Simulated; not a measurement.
# Where V_O (site 1) puts its levels in the gap of B2O3 (Cmc2_1), part 2 of 2

Aim: at which Fermi levels does V_O (site 1) in B2O3 (Cmc2_1) change its charge? The model is a cell of 40 host atoms with 1 O taken out.

Place-levels on HSE06 runs: charge-transition levels and formation energies with image-charge correction and potential alignment at the atomic sites.

So far. Step 8 (Placing the levels, PBEsol, a 2×2×2 Γ-centred mesh): Under PBEsol the gap is 8.42 eV, (+2/+1) 3.02, (+1/0) 1.95 eV; the steps are inverted, so the lowest state changes at (+2/0) 2.49 eV. Step 10 (Levels against the band edges, PBEsol, a 3×3×3 …): Under PBEsol the gap is 8.42 eV, (+2/+1) 3.02, (+1/0) 1.95 eV; the steps are inverted, so the lowest state changes at (+2/0) 2.49 eV.

### Step 11. place-levels, HSE06

A charged cell interacts with its images and the background, and its potential has another zero than the host's. place-levels removes the first by a point-charge model, screened by the static dielectric constant since the ions have relaxed around the charge, and the second by comparing potentials at atoms far from the defect.

The host is a run of the defect-free crystal in the same cutoffs, grids and k-points, so that basis and sampling errors cancel in part in the differences. The host is run in a cell of 20 atoms on a matching mesh. Its band edges are searched through the zone by a band path, so the gap is smaller than, or equal to, that on the mesh. Chemical potentials are energies per atom of O (O2 molecule), run with the same functional and cutoff.

levels.hyb.yaml reads:

```yaml
host:
  run: host.hyb.run
states: [q0.hyb.run, qp1_M1.hyb.run, qp2.hyb.run]
geometry_from:
  q0.hyb.run: q0.relax.run
  qp1_M1.hyb.run: qp1_M1.relax.run
  qp2.hyb.run: qp2.relax.run
  host.hyb.run: host.relax.run
chemical_potentials:
  O:
    energy: -564.676429
    dataset: "<sha256 of the dataset>"
```

The run is started by

```bash
$ dft place-levels levels.hyb.yaml -- --threads 4 --pin off --max-ram 9420MiB
```

Numbers of over 12 decimals in the logs are rounded to 6 here.

Log:

```text
[... repeated set-up lines and file paths are left out, and long positions are rounded to six places ...]
[...]
formation energy of charge +2: -1.309 eV with the Fermi level at the valence edge
formation energy of charge +1: +3.019 eV with the Fermi level at the valence edge
formation energy of charge 0: +6.214 eV with the Fermi level at the valence edge
  edges by hse06, gap 10.609 eV; the host is sampled to repeats of 6.20 Å
  the defect's cells are sampled to repeats of 6.20 Å, like sampling
  charge +2: -15592.6172 eV with its correction of +0.912 eV, at epsilon [6.32, 6.24, 6.26], aligned at sites: -0.5027 eV, mean over 25 atomic sites at or beyond 3.10 Å from the host's site at [0.6221, 0.3769, 0.6231] by the defect at [0.6224, 0.3776, [...]
[...]
charge 0: +0.000 eV for its dipole among its images, +0.014 omitted
  of the host: a hybrid's levels can ripple along a path where its exchange mesh is coarse, and an extremum then takes the crest, of which none of its warnings tells: converge the edges in the exchange mesh (kpoints.mp_grid)
  of states[2] (qp2.hyb.run): how wide its charge is, is not read beside other atoms or cores, and a band state would take no correction. [...]
  of states[1] (qp1_M1.hyb.run): how wide its charge is, is not read beside other atoms or cores, and a band state would take no correction. [...]
  of states[0] (q0.hyb.run): its only k-point is the zone centre, where a defect's energies can be off by tenths of an eV or more: see "From the zone centre to a mesh" in the quickstart; [...]
```

Run time: 0.2 s. Hardware: 4 threads of Arm Neoverse V1, shared host.

Under HSE06 the gap is 10.61 eV, (+2/+1) 4.33, (+1/0) 3.19 eV; the steps are inverted, so the lowest state changes at (+2/0) 3.76 eV; the stage before (PBEsol, at other k-points) gave a gap of 8.42 eV and levels within 1.31 eV of these.

Levels between the charges placed, in eV above the valence top:

|  | gap (eV) | (+2/+1) | (+1/0) |
| --- | --- | --- | --- |
| HSE06 | 10.61 | 4.33 | 3.19 |

Corrections by state:

| charge | moment (μB) | image terms and alignment (eV) | band filling (eV) | ε used | over the lowest of its charge, as the program ranks them, band filling apart (eV) |
| --- | --- | --- | --- | --- | --- |
| +2 | 0.0 | 0.912 | - | principal values (6.24, 6.26, 6.32) | 0.000 |
| +1 | 1.0 | 0.107 | - | principal values (6.24, 6.26, 6.32) | 0.000 |
| 0 | 0.0 | 0.000 | - | - | 0.000 |

From the program's caveats on the states, each cut to its opening words:

- charge +2, +1 (1 μB): how wide its charge is, is not read beside other atoms or cores, and a band state would take no correction
- charge +2, +1 (1 μB), 0: its only k-point is the zone centre, where a defect's energies can be off by tenths of an eV or more
- charge +2: its alignment with the host at atomic sites is doubtful: the mean over the far sites moves by +0.0947 eV from their farther parts to their nearer, more than [...]
- charge +2: the far atoms show a dipole or second moment of the defect's charge, for which the correction takes or leaves out 0.136 eV: further moments aren't read, and [...]
- charge +2: its sublattices stand up to 0.0375 Å off the host's, which by the two runs' forces adds about -0.02 eV to its energy against the host's, and moves the band [...]
- charge +2: its displacements don't fall off away from the defect: farther atoms stand 0.056 Å off the host's places
- charge +1 (1 μB): the far atoms show a dipole or second moment of the defect's charge, for which the correction takes or leaves out 0.058 eV: further moments aren't read, and [...]
- charge +1 (1 μB): its sublattices stand up to 0.0370 Å off the host's, which by the two runs' forces adds about -0.02 eV to its energy against the host's, and moves the band [...]
- charge +1 (1 μB): its displacements don't fall off away from the defect: farther atoms stand 0.03 Å off the host's places
- charge +1 (1 μB): flagged: stability check not made
- charge 0: its sublattices stand up to 0.0787 Å off the host's, which by the two runs' forces adds about -0.05 eV to its energy against the host's, and moves the band [...]
- charge 0: its displacements don't fall off away from the defect: farther atoms stand 0.055 Å off the host's places

Chemical potentials of the elements' reference phases, run alike. Formation energies (elemental references), with the Fermi level at the valence top and at the conduction bottom (gap 10.61 eV):

| charge | at valence top (eV) | at conduction bottom (eV) | correction included (eV) |
| --- | --- | --- | --- |
| +2 | -1.31 | 19.91 | 0.91 |
| +1 | 3.02 | 13.63 | 0.11 |
| 0 | 6.21 | 6.21 | 0.00 |

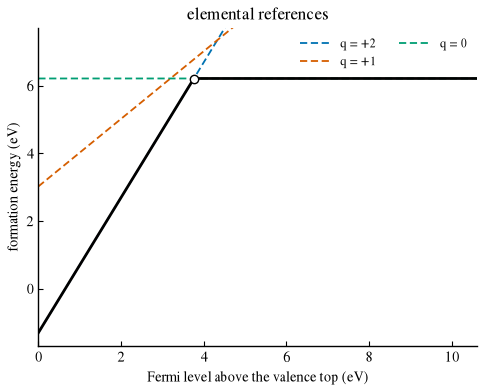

Formation energy against Fermi level; the thick line follows the lowest charge state and circles mark the transition levels.

The charge transition levels (eV, zero at the valence-band top of the host):

```
      conduction bottom  valence top
V_O1              10.61         0.00
```

```
       level  energy (eV)
V_O1  (+2/0)         3.76
```

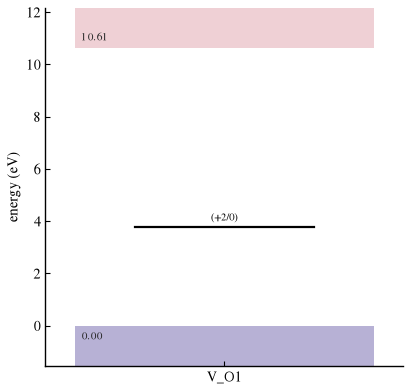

Charge transition levels. Shaded: valence and conduction bands.

### Step 12. What a wrong or other choice does

The levels are placed again with one choice changed, to see how much they rest on it.

levels.hyb.try.yaml is levels.hyb.yaml with these lines changed:

```diff
+epsilon: 500.0
+static_epsilon: 500.0
```

The run is started by

```bash
$ dft place-levels levels.hyb.try.yaml -- --threads 4 --pin off --max-ram 9420MiB
```

Log:

```text
[...]
formation energy of charge +2: -2.574 eV with the Fermi level at the valence edge
formation energy of charge +1: +2.703 eV with the Fermi level at the valence edge
formation energy of charge 0: +6.214 eV with the Fermi level at the valence edge
  edges by hse06, gap 10.609 eV; the host is sampled to repeats of 6.20 Å
[... the lines on each state left out ...]
```

The job ended after 0.19 s (4 threads of Arm Neoverse V1, shared host).

The change: a very large dielectric constant, which removes the point-charge term and changes the alignment.

Levels in eV above the valence top; the changed ones are not the defect's:

```
           gap (eV)  (+2/+1)  (+1/0)
  changed     10.61     5.28    3.51
as set up     10.61     4.33    3.19
```

The largest shift is 0.95 eV.

### Step 13. Side by side

Levels between neighbouring charges, in eV above each run's own valence top:

```csv
,gap (eV),(+2/+1),(+1/0),CPU time a state at this stage (restarts are quicker than cold starts)
"PBEsol, zone centre alone (relaxations)",8.41,2.89,1.84,30 s
"PBEsol, (¼, ¼, ¼)",8.41,2.94,1.90,18 s
"PBEsol, 2×2×2 shifted mesh",8.42,3.02,1.95,41 s
"PBEsol, 2×2×2 Γ-centred mesh",8.42,3.02,1.95,35 s
"PBEsol, 3×3×3 Γ-centred mesh",8.42,3.02,1.95,2.2 min
"HSE06 on PBEsol structures, zone centre alone",10.61,4.33,3.19,87 s
```

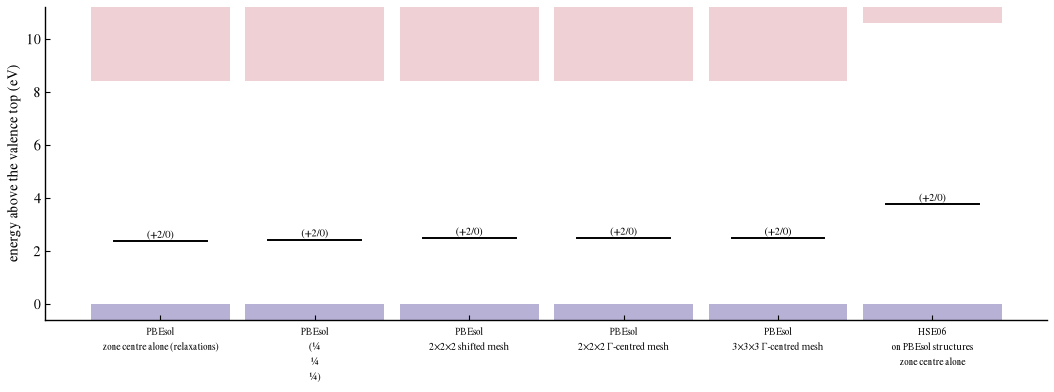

Levels between stable charges at each rung, each against its own band edges (shaded).

### Step 14. What came out

```
gap of the host                                                             : 10.61 eV (HSE06)
level (plus 2/plus 1)                                                       : 4.33 eV above the valence top, not a change between lowest states
level (plus 1/0)                                                            : 3.19 eV above the valence top, not a change between lowest states
level (plus 2/0)                                                            : 3.76 eV above the valence top
lowest of the charges placed, just above the valence top (0.02 eV)          : +2
lowest of the charges placed, just below the conduction bottom (0.02 eV)    : 0
lowest formation energy at mid-gap of the charges run, elemental references : 6.21 eV
```

**Reading.** Of the charges placed (0, +1 and +2), the lowest changes at 3.76 eV (+2/0) above the valence top, in a gap of 10.61 eV. (+2/0) passes over charge +1, which lies 0.57 eV above the two there; a lower structure or spin state of it, if missed, would change that. Charges above +2 and below 0 were not placed, so these runs say nothing of levels that involve them. States placed: +2 at 0 μB; +1 at 1 μB; 0 at 0 μB. Other spin states or structures, where not listed, weren't placed. Under PBEsol, the change of sampling (one point at (¼, ¼, ¼) against a 3×3×3 Γ-centred mesh) moves a level by 0.07 eV, which is the scale of doubt on levels at the coarser sampling. Under PBEsol, the change of sampling (one point at (¼, ¼, ¼) against a 2×2×2 Γ-centred mesh) moves a level by 0.07 eV, which is the scale of doubt on levels at the coarser sampling. Under PBEsol, the change of sampling (one point at (¼, ¼, ¼) against a 2×2×2 shifted mesh) moves a level by 0.07 eV, which is the scale of doubt on levels at the coarser sampling. Under PBEsol, the change of sampling (the zone centre alone against a 3×3×3 Γ-centred mesh) moves a level by 0.13 eV, which is the scale of doubt on levels at the coarser sampling. Under PBEsol, the change of sampling (the zone centre alone against a 2×2×2 Γ-centred mesh) moves a level by 0.13 eV, which is the scale of doubt on levels at the coarser sampling. Under PBEsol, the change of sampling (the zone centre alone against a 2×2×2 shifted mesh) moves a level by 0.13 eV, which is the scale of doubt on levels at the coarser sampling. Levels were also placed, and are left out here, under PBEsol at 1x1x1 Gamma-centred, since its corrections are too large to trust. The program doubts the alignment of potentials for at least one state, a sign that the cell is small. Keep in mind: sampling at the zone centre alone can move energies of charged and open-shell states by tenths of an eV or more in cells of this size; the images are only 6.2 Å apart; where a gas molecule sets a chemical potential or the host's formation energy, its binding is uncorrected; the structures are those of PBEsol; force components of up to 0.22 eV/Å remain in a run at the final settings.

[Logs are printed without paths, hosts, clocks, repeated set-up lines and the standing remarks that a program may print on its own settings, such as how far it seeks lower states.]

[Hosts, paths, dates, database ids (printed as entryN), source tags and the programs' standing remarks are cut or masked in the printed files.]

[Where a table of states has a column of steps, it counts the stored structures, which are thinned; the runs took as many ionic steps or more.]

[A defect's name tells the site on which it was built; relaxed atoms can leave that site.]

[For some hosts the program warned that the k-mesh of the response run may be too coarse for force constants and the static dielectric constant; such warnings are not shown here.]
